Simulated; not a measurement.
BSiH₇O₃: geometry relaxation (part 1 of 2)

- system: BSiH₇O₃
- method: RKS PBE0-D4/def2-TZVP

The geometry is a transition state displaced along its imaginary mode. The reaction was set up to form B1–Si6 and O2–H5 and to break B1–O2 and H5–Si6 (atoms counted from 1 in the order of the input); sticks are drawn by distance alone. Figures and captions count atoms from 1; the log counts them from 0 in places.

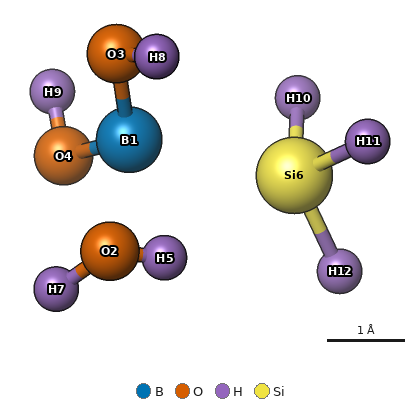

**Figure 1.** The starting structure (ball-and-stick view, seen at a tilt; atoms are numbered from 1 in the order of the input). Bond lengths as drawn: B–O 1.38 to 1.39 Å, H–O 0.77 to 0.99 Å and H–Si 1.48 to 1.51 Å.

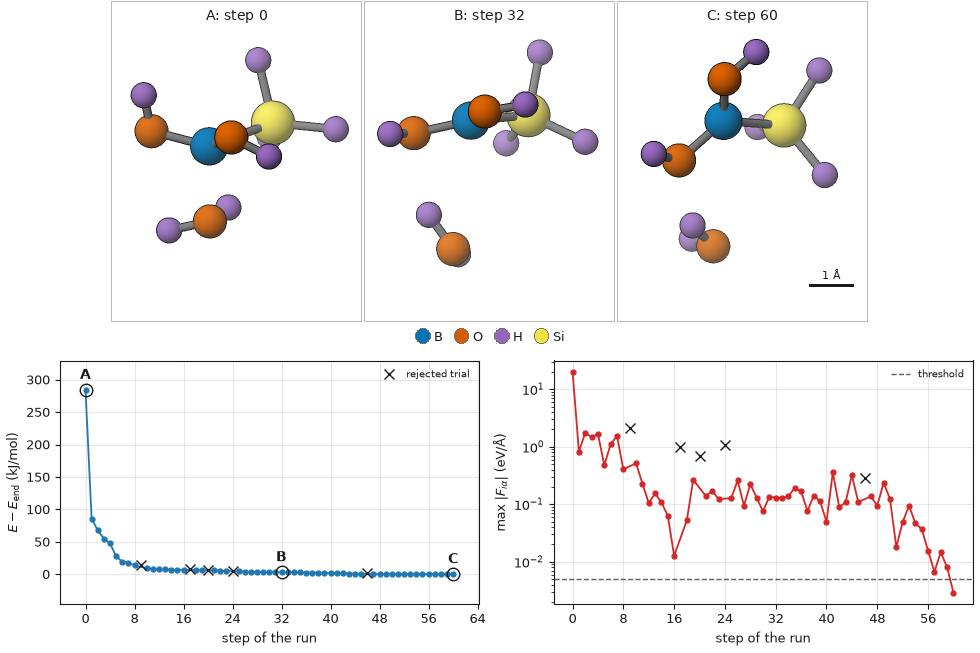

**Figure 2.** Frames of the relaxation (ball-and-stick view, seen at a tilt) above the curves, on which the letters mark them (the first geometry is step 0 here and step 1 in the log).

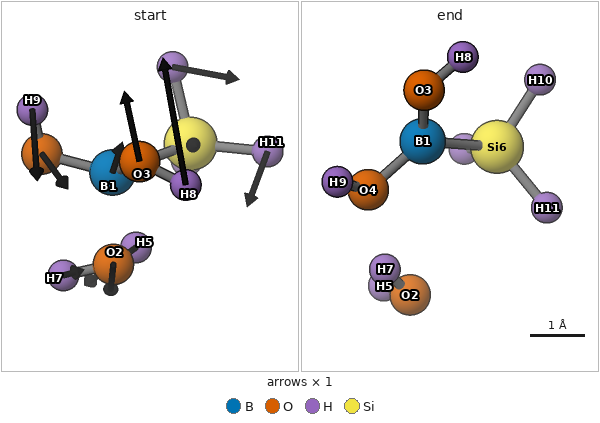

**Figure 3.** Before (left) and after (right) the relaxation, at one scale (ball-and-stick view, seen at a tilt). The black arrows give the displacements, at true length. Over 60 geometry steps the energy falls by 284.1 kJ/mol. The largest force component goes from 20 to 0.0029 eV/Å. The line search rejected the trial steps at points 9, 17, 20, 24, 46 (counted from 0) and went back. The largest move after the best rigid fit is that of H8, 2.45 Å. Largest moves by element: H 2.45 Å, O 1.37 Å, B 0.66 Å, Si 0.41 Å. Distances before and after: B1–Si6 2.252 → 2.038 Å, O2–H5 0.768 → 0.959 Å, B1–O4 1.392 → 1.367 Å, O2–H7 0.988 → 0.966 Å. Among the angles that change: B1–Si6–H12 128.5° → 112.6°, B1–Si6–H10 91.1° → 106.5°, H5–O2–H7 115.5° → 105.2°. (Atoms are counted from 1 in the order of the input.)

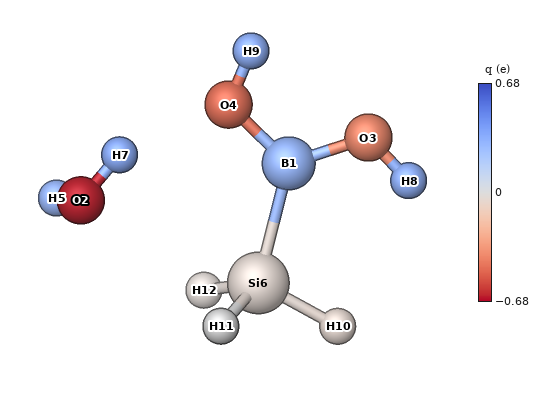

**Figure 4.** Mulliken charges, as the colour of each atom (ball-and-stick view, seen at a tilt; atoms are numbered from 1 in the order of the input; Mulliken charges depend strongly on the basis). By element: B +0.30, O −0.65 to −0.40, H −0.05 to +0.35 and Si −0.04 e.

The input and output of the run follow.

### The input
```yaml
crystal:
  periodic: [false, false, false]
  atoms:
    - {symbol: B, position_ang: [-0.479530, -0.246399, -0.497095]}
    - {symbol: O, position_ang: [0.910195, 0.233069, -1.477734]}
    - {symbol: O, position_ang: [-0.706637, -1.605430, -0.619151]}
    - {symbol: O, position_ang: [-1.458912, 0.645751, -0.925172]}
    - {symbol: H, position_ang: [1.106504, 0.452382, -0.768199]}
    - {symbol: Si, position_ang: [0.515540, 0.305224, 1.446358]}
    - {symbol: H, position_ang: [0.562390, 0.948320, -2.063620]}
    - {symbol: H, position_ang: [0.101357, -2.132474, -0.460847]}
    - {symbol: H, position_ang: [-2.306256, 0.294310, -0.667145]}
    - {symbol: H, position_ang: [-0.781300, 0.244924, 2.160628]}
    - {symbol: H, position_ang: [1.390150, -0.755583, 2.035395]}
    - {symbol: H, position_ang: [1.146598, 1.615807, 1.836782]}
basis:
  gaussian: {orbitals: def2-TZVP}
hamiltonian: {xc: pbe0, dispersion: d4}
relax: {f_tol: 0.005, max_steps: 200}
```

Command:
```bash
dft run in.yaml --threads 8 --pin off --events-out ev --progress --plain --max-ram 19148MiB
```

### What the program printed
```
Functional definition: PBE0
  name "PBE0"
  cite "Adamo & Barone, J. Chem. Phys. 110, 6158 (1999) doi:10.1063/1.478522"
  cite "Perdew, Burke & Ernzerhof, Phys. Rev. Lett. 77, 3865 (1996) doi:10.1103/PhysRevLett.77.3865"
  parent pbe
  parameter a = 0.25
  parameter kappa = 0.804
  parameter beta = 0.06672455060314922
  exchange = (1 - a)*pbe_x(kappa = kappa, mu = beta*pi^2/3) + a*exact_x
  correlation = pbe_c(beta = beta)
1198 factors; their error is unknown
mean field evaluation 1: about -14791.0311 eV, gradient 8.0e1 eV
mean field evaluation 2: about -14778.8921 eV, gradient 1.1e2 eV
mean field evaluation 4: about -14800.9960 eV, gradient 5.4e0 eV
mean field evaluation 8: about -14801.0429 eV, gradient 1.1e-1 eV
mean field evaluation 16: about -14801.0857 eV, gradient 2.3e-4 eV
mean field -14801.08568632 eV, -543.9298664359 hartree, gradient 2.1e-5 eV, S^2 0.000000; 0 other end points of the search recorded, 0 dependent functions left out
the calculation of the forces begins
reference -14801.08571995 eV, -543.9298676718 hartree; 25, 25 occupied and 178, 178 virtual orbitals, 1198 factors
relax step   1: F+E_penalty+E_count = -14801.27555294 eV  Δ(F+E_penalty+E_count) = +0.000e0 eV  max|allowed force component| = 2.031e1 eV/Å  Δτ_max = 0.0000 Å  (29 SCF iters, accepted)
these checks for a lower state are left out or cut short: starts, cluster_reference, orbital_swaps, neighbouring_geometries, increment
1198 factors; their error is unknown
mean field -14803.14280768 eV, -544.0054642516 hartree, gradient 2.4e-5 eV, S^2 0.000000; 0 other end points of the search recorded, 0 dependent functions left out
[... from here on the field's lines of each further geometry are left out, up to the last ...]
relax step   2: F+E_penalty+E_count = -14803.33135540 eV  Δ(F+E_penalty+E_count) = -2.056e0 eV  max|allowed force component| = 8.233e-1 eV/Å  Δτ_max = 0.1979 Å  (37 SCF iters, accepted)
relax step   3: F+E_penalty+E_count = -14803.51843557 eV  Δ(F+E_penalty+E_count) = -1.871e-1 eV  max|allowed force component| = 1.748e0 eV/Å  Δτ_max = 0.1934 Å  (30 SCF iters, accepted)
relax step   4: F+E_penalty+E_count = -14803.65055123 eV  Δ(F+E_penalty+E_count) = -1.321e-1 eV  max|allowed force component| = 1.474e0 eV/Å  Δτ_max = 0.1948 Å  (30 SCF iters, accepted)
relax step   5: F+E_penalty+E_count = -14803.72723957 eV  Δ(F+E_penalty+E_count) = -7.669e-2 eV  max|allowed force component| = 1.664e0 eV/Å  Δτ_max = 0.1804 Å  (30 SCF iters, accepted)
relax step   6: F+E_penalty+E_count = -14803.93363407 eV  Δ(F+E_penalty+E_count) = -2.064e-1 eV  max|allowed force component| = 4.776e-1 eV/Å  Δτ_max = 0.2000 Å  (35 SCF iters, accepted)
relax step   7: F+E_penalty+E_count = -14804.02199052 eV  Δ(F+E_penalty+E_count) = -8.836e-2 eV  max|allowed force component| = 1.103e0 eV/Å  Δτ_max = 0.1948 Å  (29 SCF iters, accepted)
relax step   8: F+E_penalty+E_count = -14804.03545288 eV  Δ(F+E_penalty+E_count) = -1.346e-2 eV  max|allowed force component| = 1.542e0 eV/Å  Δτ_max = 0.1925 Å  (36 SCF iters, accepted)
relax step   9: F+E_penalty+E_count = -14804.07924516 eV  Δ(F+E_penalty+E_count) = -4.379e-2 eV  max|allowed force component| = 4.039e-1 eV/Å  Δτ_max = 0.2000 Å  (36 SCF iters, accepted)
relax step  10: F+E_penalty+E_count = -14804.07236748 eV  Δ(F+E_penalty+E_count) = +6.878e-3 eV  max|allowed force component| = 2.106e0 eV/Å  Δτ_max = 0.1949 Å  (36 SCF iters, rejected (line search))
relax step  11: F+E_penalty+E_count = -14804.12425495 eV  Δ(F+E_penalty+E_count) = -4.501e-2 eV  max|allowed force component| = 5.186e-1 eV/Å  Δτ_max = 0.0926 Å  (31 SCF iters, accepted)
relax step  12: F+E_penalty+E_count = -14804.13879065 eV  Δ(F+E_penalty+E_count) = -1.454e-2 eV  max|allowed force component| = 2.296e-1 eV/Å  Δτ_max = 0.1000 Å  (31 SCF iters, accepted)
relax step  13: F+E_penalty+E_count = -14804.14358283 eV  Δ(F+E_penalty+E_count) = -4.792e-3 eV  max|allowed force component| = 1.049e-1 eV/Å  Δτ_max = 0.1198 Å  (29 SCF iters, accepted)
relax step  14: F+E_penalty+E_count = -14804.14369729 eV  Δ(F+E_penalty+E_count) = -1.145e-4 eV  max|allowed force component| = 1.548e-1 eV/Å  Δτ_max = 0.0888 Å  (30 SCF iters, accepted)
relax step  15: F+E_penalty+E_count = -14804.14718293 eV  Δ(F+E_penalty+E_count) = -3.486e-3 eV  max|allowed force component| = 1.076e-1 eV/Å  Δτ_max = 0.0446 Å  (30 SCF iters, accepted)
relax step  16: F+E_penalty+E_count = -14804.14856887 eV  Δ(F+E_penalty+E_count) = -1.386e-3 eV  max|allowed force component| = 6.328e-2 eV/Å  Δτ_max = 0.0413 Å  (31 SCF iters, accepted)
relax step  17: F+E_penalty+E_count = -14804.14944183 eV  Δ(F+E_penalty+E_count) = -8.730e-4 eV  max|allowed force component| = 1.276e-2 eV/Å  Δτ_max = 0.0350 Å  (31 SCF iters, accepted)
relax step  18: F+E_penalty+E_count = -14804.13397444 eV  Δ(F+E_penalty+E_count) = +1.547e-2 eV  max|allowed force component| = 9.885e-1 eV/Å  Δτ_max = 0.1954 Å  (29 SCF iters, rejected (line search))
relax step  19: F+E_penalty+E_count = -14804.15160745 eV  Δ(F+E_penalty+E_count) = -2.166e-3 eV  max|allowed force component| = 5.250e-2 eV/Å  Δτ_max = 0.0976 Å  (30 SCF iters, accepted)
relax step  20: F+E_penalty+E_count = -14804.15352359 eV  Δ(F+E_penalty+E_count) = -1.916e-3 eV  max|allowed force component| = 2.655e-1 eV/Å  Δτ_max = 0.0979 Å  (30 SCF iters, accepted)
relax step  21: F+E_penalty+E_count = -14804.15184681 eV  Δ(F+E_penalty+E_count) = +1.677e-3 eV  max|allowed force component| = 6.891e-1 eV/Å  Δτ_max = 0.1489 Å  (29 SCF iters, rejected (line search))
relax step  22: F+E_penalty+E_count = -14804.15862655 eV  Δ(F+E_penalty+E_count) = -5.103e-3 eV  max|allowed force component| = 1.394e-1 eV/Å  Δτ_max = 0.0744 Å  (30 SCF iters, accepted)
relax step  23: F+E_penalty+E_count = -14804.16241370 eV  Δ(F+E_penalty+E_count) = -3.787e-3 eV  max|allowed force component| = 1.701e-1 eV/Å  Δτ_max = 0.0714 Å  (30 SCF iters, accepted)
relax step  24: F+E_penalty+E_count = -14804.17076128 eV  Δ(F+E_penalty+E_count) = -8.348e-3 eV  max|allowed force component| = 1.239e-1 eV/Å  Δτ_max = 0.1125 Å  (30 SCF iters, accepted)
relax step  25: F+E_penalty+E_count = -14804.16191909 eV  Δ(F+E_penalty+E_count) = +8.842e-3 eV  max|allowed force component| = 1.084e0 eV/Å  Δτ_max = 0.1645 Å  (30 SCF iters, rejected (line search))
relax step  26: F+E_penalty+E_count = -14804.17458740 eV  Δ(F+E_penalty+E_count) = -3.826e-3 eV  max|allowed force component| = 1.274e-1 eV/Å  Δτ_max = 0.0822 Å  (30 SCF iters, accepted)
relax step  27: F+E_penalty+E_count = -14804.17812950 eV  Δ(F+E_penalty+E_count) = -3.542e-3 eV  max|allowed force component| = 2.593e-1 eV/Å  Δτ_max = 0.0820 Å  (30 SCF iters, accepted)
relax step  28: F+E_penalty+E_count = -14804.18089289 eV  Δ(F+E_penalty+E_count) = -2.763e-3 eV  max|allowed force component| = 9.445e-2 eV/Å  Δτ_max = 0.0831 Å  (30 SCF iters, accepted)
relax step  29: F+E_penalty+E_count = -14804.18294197 eV  Δ(F+E_penalty+E_count) = -2.049e-3 eV  max|allowed force component| = 2.223e-1 eV/Å  Δτ_max = 0.1512 Å  (29 SCF iters, accepted)
relax step  30: F+E_penalty+E_count = -14804.18536063 eV  Δ(F+E_penalty+E_count) = -2.419e-3 eV  max|allowed force component| = 1.305e-1 eV/Å  Δτ_max = 0.0282 Å  (31 SCF iters, accepted)
relax step  31: F+E_penalty+E_count = -14804.18652487 eV  Δ(F+E_penalty+E_count) = -1.164e-3 eV  max|allowed force component| = 7.517e-2 eV/Å  Δτ_max = 0.0344 Å  (31 SCF iters, accepted)
relax step  32: F+E_penalty+E_count = -14804.18772086 eV  Δ(F+E_penalty+E_count) = -1.196e-3 eV  max|allowed force component| = 1.365e-1 eV/Å  Δτ_max = 0.0849 Å  (30 SCF iters, accepted)
relax step  33: F+E_penalty+E_count = -14804.18857212 eV  Δ(F+E_penalty+E_count) = -8.513e-4 eV  max|allowed force component| = 1.310e-1 eV/Å  Δτ_max = 0.0562 Å  (31 SCF iters, accepted)
relax step  34: F+E_penalty+E_count = -14804.18972770 eV  Δ(F+E_penalty+E_count) = -1.156e-3 eV  max|allowed force component| = 1.279e-1 eV/Å  Δτ_max = 0.0880 Å  (30 SCF iters, accepted)
relax step  35: F+E_penalty+E_count = -14804.19065212 eV  Δ(F+E_penalty+E_count) = -9.244e-4 eV  max|allowed force component| = 1.385e-1 eV/Å  Δτ_max = 0.0739 Å  (30 SCF iters, accepted)
relax step  36: F+E_penalty+E_count = -14804.19112928 eV  Δ(F+E_penalty+E_count) = -4.772e-4 eV  max|allowed force component| = 1.927e-1 eV/Å  Δτ_max = 0.0838 Å  (30 SCF iters, accepted)
relax step  37: F+E_penalty+E_count = -14804.19230431 eV  Δ(F+E_penalty+E_count) = -1.175e-3 eV  max|allowed force component| = 1.682e-1 eV/Å  Δτ_max = 0.0293 Å  (31 SCF iters, accepted)
relax step  38: F+E_penalty+E_count = -14804.19387041 eV  Δ(F+E_penalty+E_count) = -1.566e-3 eV  max|allowed force component| = 7.596e-2 eV/Å  Δτ_max = 0.0516 Å  (30 SCF iters, accepted)
relax step  39: F+E_penalty+E_count = -14804.19593130 eV  Δ(F+E_penalty+E_count) = -2.061e-3 eV  max|allowed force component| = 1.412e-1 eV/Å  Δτ_max = 0.1539 Å  (30 SCF iters, accepted)
relax step  40: F+E_penalty+E_count = -14804.19805724 eV  Δ(F+E_penalty+E_count) = -2.126e-3 eV  max|allowed force component| = 1.126e-1 eV/Å  Δτ_max = 0.0258 Å  (30 SCF iters, accepted)
relax step  41: F+E_penalty+E_count = -14804.20087978 eV  Δ(F+E_penalty+E_count) = -2.823e-3 eV  max|allowed force component| = 4.986e-2 eV/Å  Δτ_max = 0.0793 Å  (29 SCF iters, accepted)
relax step  42: F+E_penalty+E_count = -14804.20299115 eV  Δ(F+E_penalty+E_count) = -2.111e-3 eV  max|allowed force component| = 3.578e-1 eV/Å  Δτ_max = 0.1356 Å  (30 SCF iters, accepted)
relax step  43: F+E_penalty+E_count = -14804.20632359 eV  Δ(F+E_penalty+E_count) = -3.332e-3 eV  max|allowed force component| = 9.020e-2 eV/Å  Δτ_max = 0.0234 Å  (31 SCF iters, accepted)
relax step  44: F+E_penalty+E_count = -14804.20885366 eV  Δ(F+E_penalty+E_count) = -2.530e-3 eV  max|allowed force component| = 1.075e-1 eV/Å  Δτ_max = 0.0998 Å  (30 SCF iters, accepted)
relax step  45: F+E_penalty+E_count = -14804.20963781 eV  Δ(F+E_penalty+E_count) = -7.842e-4 eV  max|allowed force component| = 3.200e-1 eV/Å  Δτ_max = 0.1489 Å  (30 SCF iters, accepted)
relax step  46: F+E_penalty+E_count = -14804.21282563 eV  Δ(F+E_penalty+E_count) = -3.188e-3 eV  max|allowed force component| = 1.100e-1 eV/Å  Δτ_max = 0.0277 Å  (32 SCF iters, accepted)
relax step  47: F+E_penalty+E_count = -14804.20085173 eV  Δ(F+E_penalty+E_count) = +1.197e-2 eV  max|allowed force component| = 2.858e-1 eV/Å  Δτ_max = 0.1203 Å  (29 SCF iters, rejected (line search))
relax step  48: F+E_penalty+E_count = -14804.21434071 eV  Δ(F+E_penalty+E_count) = -1.515e-3 eV  max|allowed force component| = 1.368e-1 eV/Å  Δτ_max = 0.0587 Å  (30 SCF iters, accepted)
relax step  49: F+E_penalty+E_count = -14804.21589729 eV  Δ(F+E_penalty+E_count) = -1.557e-3 eV  max|allowed force component| = 9.430e-2 eV/Å  Δτ_max = 0.0638 Å  (30 SCF iters, accepted)
relax step  50: F+E_penalty+E_count = -14804.21615061 eV  Δ(F+E_penalty+E_count) = -2.533e-4 eV  max|allowed force component| = 2.366e-1 eV/Å  Δτ_max = 0.1464 Å  (30 SCF iters, accepted)
relax step  51: F+E_penalty+E_count = -14804.21762391 eV  Δ(F+E_penalty+E_count) = -1.473e-3 eV  max|allowed force component| = 1.243e-1 eV/Å  Δτ_max = 0.0334 Å  (31 SCF iters, accepted)
relax step  52: F+E_penalty+E_count = -14804.21860535 eV  Δ(F+E_penalty+E_count) = -9.814e-4 eV  max|allowed force component| = 1.802e-2 eV/Å  Δτ_max = 0.0418 Å  (31 SCF iters, accepted)
relax step  53: F+E_penalty+E_count = -14804.21927247 eV  Δ(F+E_penalty+E_count) = -6.671e-4 eV  max|allowed force component| = 4.900e-2 eV/Å  Δτ_max = 0.0821 Å  (30 SCF iters, accepted)
relax step  54: F+E_penalty+E_count = -14804.21934691 eV  Δ(F+E_penalty+E_count) = -7.443e-5 eV  max|allowed force component| = 9.469e-2 eV/Å  Δτ_max = 0.0610 Å  (30 SCF iters, accepted)
relax step  55: F+E_penalty+E_count = -14804.21964814 eV  Δ(F+E_penalty+E_count) = -3.012e-4 eV  max|allowed force component| = 4.687e-2 eV/Å  Δτ_max = 0.0106 Å  (31 SCF iters, accepted)
relax step  56: F+E_penalty+E_count = -14804.21966003 eV  Δ(F+E_penalty+E_count) = -1.189e-5 eV  max|allowed force component| = 3.711e-2 eV/Å  Δτ_max = 0.0033 Å  (33 SCF iters, accepted)
relax step  57: F+E_penalty+E_count = -14804.21980108 eV  Δ(F+E_penalty+E_count) = -1.410e-4 eV  max|allowed force component| = 1.560e-2 eV/Å  Δτ_max = 0.0073 Å  (33 SCF iters, accepted)
relax step  58: F+E_penalty+E_count = -14804.21985968 eV  Δ(F+E_penalty+E_count) = -5.860e-5 eV  max|allowed force component| = 6.722e-3 eV/Å  Δτ_max = 0.0154 Å  (31 SCF iters, accepted)
relax step  59: F+E_penalty+E_count = -14804.21989378 eV  Δ(F+E_penalty+E_count) = -3.409e-5 eV  max|allowed force component| = 1.458e-2 eV/Å  Δτ_max = 0.0215 Å  (31 SCF iters, accepted)
relax step  60: F+E_penalty+E_count = -14804.21990498 eV  Δ(F+E_penalty+E_count) = -1.121e-5 eV  max|allowed force component| = 8.033e-3 eV/Å  Δτ_max = 0.0088 Å  (32 SCF iters, accepted)
the calculation of the forces begins
reference -14804.04618344 eV, -544.0386626987 hartree; 25, 25 occupied and 178, 178 virtual orbitals, 1198 factors
relax step  61: F+E_penalty+E_count = -14804.21991097 eV  Δ(F+E_penalty+E_count) = -5.994e-6 eV  max|allowed force component| = 2.906e-3 eV/Å  Δτ_max = 0.0060 Å  (32 SCF iters, accepted)
1198 factors; their error is unknown
mean field evaluation 448: about -14804.0462 eV, gradient 1.1e-4 eV
mean field -14804.04614936 eV, -544.0386614462 hartree, gradient 2.2e-5 eV, S^2 0.000000; 1 other end points of the search recorded, 0 dependent functions left out
the calculation of the forces begins
reference -14804.04618344 eV, -544.0386626987 hartree; 25, 25 occupied and 178, 178 virtual orbitals, 1198 factors
Total energy: -14804.21994506 eV, -544.0450483201 hartree
Atom 0 at    -0.863340    -0.617685    -0.101418 Å, force     0.002906    -0.000333     0.000324 eV/Å
Atom 1 at     1.663685     1.301915    -1.377236 Å, force    -0.000913     0.000284    -0.000319 eV/Å
Atom 2 at    -1.841711    -1.536982     0.136115 Å, force    -0.000887     0.000321    -0.000327 eV/Å
Atom 3 at    -0.828913    -0.073724    -1.354948 Å, force    -0.002055    -0.001638     0.001527 eV/Å
Atom 4 at     1.475393     2.228082    -1.213160 Å, force     0.000166    -0.000922    -0.000299 eV/Å
Atom 5 at     0.494644    -0.060157     1.312145 Å, force    -0.000569    -0.000236    -0.000655 eV/Å
Atom 6 at     0.819332     0.915815    -1.644094 Å, force     0.000956     0.000371     0.000694 eV/Å
Atom 7 at    -1.836263    -1.884762     1.030076 Å, force     0.000256     0.000337    -0.000383 eV/Å
Atom 8 at    -1.512862    -0.433524    -1.931937 Å, force     0.000583     0.000941    -0.000505 eV/Å
Atom 9 at     0.027284    -0.651697     2.605704 Å, force    -0.000180     0.000055    -0.000257 eV/Å
Atom 10 at     1.849369    -0.599897     1.040221 Å, force    -0.000215     0.000379    -0.000325 eV/Å
Atom 11 at     0.553481     1.412519     1.498732 Å, force    -0.000047     0.000440     0.000526 eV/Å
Dipole moment:    -0.577701    -0.061882     0.035608 e Å
```

Run time: the PBE0-D4/def2-TZVP run behind this (12 atoms in its input) took 91 s of wall time on 8 threads of Intel Xeon Platinum 8488C. The host was shared, so the time is rough. The program was a development build.
